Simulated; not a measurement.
# Free energy of AlP against volume

AlP (space group F4̄3m, No. 216). Phonons at six volumes (PBE) give the vibrational free energy that is added to the static energy. Triangles mark the minima; the curves are shifted so that they don't overlap.

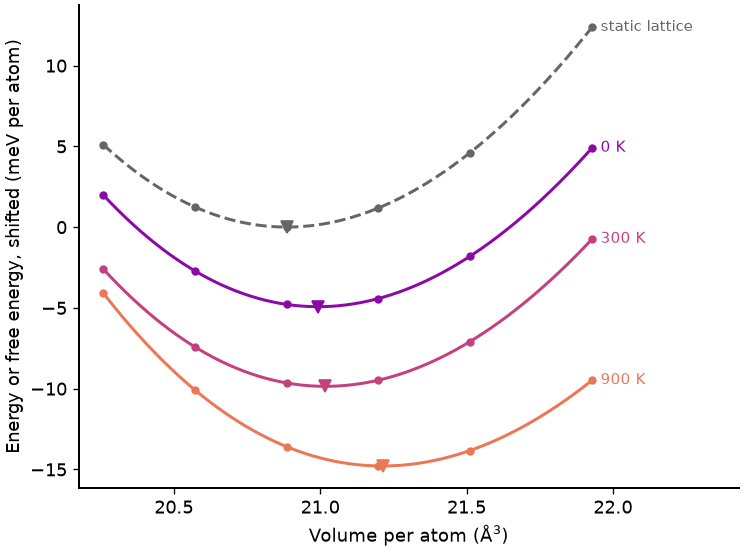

Zero-point vibrations alone move the best volume from 20.89 to 20.99 Å³ per atom, by 0.50 %. At 900 K the minimum lies at 21.21 Å³, 1.1 % above that at 0 K. Where phonons soften on expansion, a larger volume gains entropy, and with temperature that outweighs the elastic cost.

Unless a measurement is named, the values are calculated.

Measured cost: 2.3 min on 2 threads of Intel Xeon Platinum 8375C at 2.90GHz (Ice Lake), shared host (DFPT phonons, PBE, AlP, 2 atoms, k-mesh 8×8×8, cutoff 420 eV, q-mesh 4×4×4).
